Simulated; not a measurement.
# N2H (doublet): trial inputs and their diagnosis at angle N2–N1–H3 = 117.5°

2 inputs are run for N2H (doublet) as typed; the log has to tell whether the result can be used and what must change.

Program: an electronic-structure code, Gaussian basis. Level of theory: the settings change from run to run. These are calculated values, not measurements.

15 further runs of the same task are left out: 1 for a known fault of the program, 12 that didn't finish, 2 set aside as unsound or not needed.

## Step 1: The system

The geometry derives from a PBE0/def2-TZVP stationary point (not a proven minimum). One angle is set to the value named; bond lengths are kept.

3 atoms, charge 0, spin multiplicity 2.

Atoms are counted from 1 here; the program's logs count them from 0.

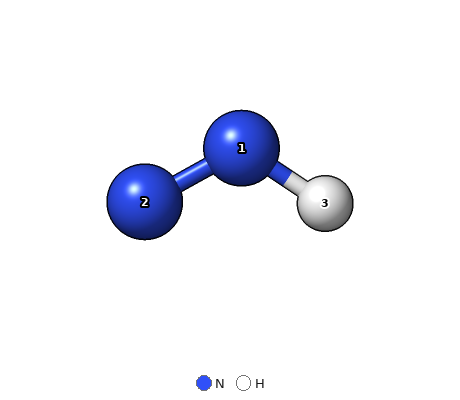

The geometry (nitrogen blue, hydrogen white); atoms are numbered from 1 in the order of the file.

## Step 2: Try 1

in.yaml reads:

```yaml
crystal:
  periodic: [false, false, false]
  atoms:
    - {symbol: N, position_ang: [0.300000, 0.078416, -0.565382]}
    - {symbol: N, position_ang: [0.000000, 0.078416, -0.615382]}
    - {symbol: H, position_ang: [0.000000, 0.705987, 1.177680]}
basis:
  gaussian: {orbitals: cc-pVDZ}
magnetization: {spin_polarized: false, initial_magnetization: 1}
correlation: {method: sc_nevpt2, electrons: outside_noble_gas, active_space: {window: {electrons: 3, orbitals: 6}}}
scf: {lower_state_search: full}
```

Started as:

```console
$ dft run in.yaml --threads 1 --pin off --events-out ev --progress --plain --max-ram 2393MiB
```

What it wrote:

```text
Functional definition: HF
  name "HF"
  cite "Fock, Z. Phys. 61, 126 (1930) doi:10.1007/BF01340294"
  parent pbe
  exchange = exact_x
  correlation = 0
315 factors; integrals over basis functions are off by at most 1.0e-3 eV
mean field evaluation 1: about -2399.1202 eV, gradient 3.1e1 eV
mean field evaluation 2: about -2399.1794 eV, gradient 3.1e1 eV
mean field evaluation 4: about -2401.1176 eV, gradient 9.4e-1 eV
mean field evaluation 8: about -2401.1330 eV, gradient 1.9e-3 eV
mean field evaluation 16: about -2207.0239 eV, gradient 2.0e2 eV
mean field evaluation 32: about -2401.1330 eV, gradient 1.2e-6 eV
mean field evaluation 64: about -2401.0573 eV, gradient 1.1e-1 eV
mean field evaluation 96: about -2401.1330 eV, gradient 8.7e-7 eV
mean field -2401.13304776 eV, -88.2400119588 hartree, gradient 7.4e-6 eV, S^2 0.750000; 6 other end points of the search recorded, 0 dependent functions left out
reference -2401.13304776 eV, -88.2400119588 hartree; 8, 7 occupied and 25, 26 virtual orbitals, 315 factors
state -2401.91733878 eV, -88.2688341223 hartree
state -2401.91733878 eV, -88.2688341223 hartree; corrected -2405.48008373 eV, -88.3997625843 hartree
Total energy: -2405.48008373 eV, -88.3997625843 hartree
```

It took 0.93 s on 1 thread of Arm Neoverse V1, shared host.

What is wrong: The run converged, which proves nothing about the input. One atom lies on top of another. The shortest distance is 0.30 Å, against 1.06 Å in the geometry of step 1. Its energy belongs to another geometry. Cure: restore its position.

## Step 3: Try 2

in.yaml reads:

```yaml
crystal:
  periodic: [false, false, false]
  atoms:
    - {symbol: N, position_ang: [0.000000, -0.129220, 0.530635]}
    - {symbol: N, position_ang: [0.000000, 0.078416, -0.615382]}
    - {symbol: H, position_ang: [0.000000, 0.705987, 1.177680]}
basis:
  gaussian: {orbitals: cc-pVDZ, fitting: {mean_field: def2-universal-jkfit}}
magnetization: {spin_polarized: false, initial_magnetization: 9}
hamiltonian: {xc: {name: r2SCAN}}
correlation: {method: ccsdt_q, electrons: outside_noble_gas, diis_vectors: 2}
accuracy: high
```

Same command.

What it wrote, shortened:

```text
Functional definition: r2SCAN
  name "r2SCAN"
  cite "Furness, Kaplan, Ning, Perdew & Sun, J. Phys. Chem. Lett. 11, 8208 (2020) doi:10.1021/acs.jpclett.0c02405"
  cite "Furness, Kaplan, Ning, Perdew & Sun, J. Phys. Chem. Lett. 11, 9248 (2020) doi:10.1021/acs.jpclett.0c03077"
  parent r2scan
[...]
172 factors; integrals over basis functions are off by at most 2.3e-1 eV
[...]
mean field -2933.07060786 eV, -107.7883567321 hartree, gradient 1.2e-8 eV, S^2 24.750000; 2 other end points of the search recorded, 0 dependent functions left out
[...]
2 core orbitals not correlated: weight in the atoms' cores, before any rotation towards them, 1.000 or more for the frozen orbitals, at most 0.000 for the correlated occupied ones
reference -2922.74200674 eV, -107.4087876422 hartree; 10, 1 occupied and 21, 30 virtual orbitals, 172 factors
second order -3.10034394 eV of doubles, -0.22002338 eV of singles
cycle   1  -3.69843265 eV  change   -3.8e-1 eV  update   4.2e-2
[...]
cycle  37  -3.88746338 eV  change  -4.0e-10 eV  update  7.8e-10
perturbative correction -0.00104580 eV, -0.0000384324 hartree
Total energy: -2926.63051593 eV, -107.5516877189 hartree
```

Wall time 13 s (1 thread of Arm Neoverse V1, shared host).

What is wrong: The run converged, which proves nothing about the input. Far too many unpaired electrons are asked for. Its energy belongs to the state of multiplicity 10, not to the doublet that was meant. Fix: set initial_magnetization to that of the wanted state.

## Step 4: How the runs ended

```csv
try,level,ended,cause,time
1,"NEVPT2(3,6)/cc-pVDZ",converged,one atom lies on top of another,0.93 s
2,CCSDT(Q)/cc-pVDZ,converged,far too many unpaired electrons are asked for,13 s
```

2 converged. The input that converges on a wrong geometry or spin is the dangerous one: no error points at it, so geometry and ⟨S²⟩ have to be checked.
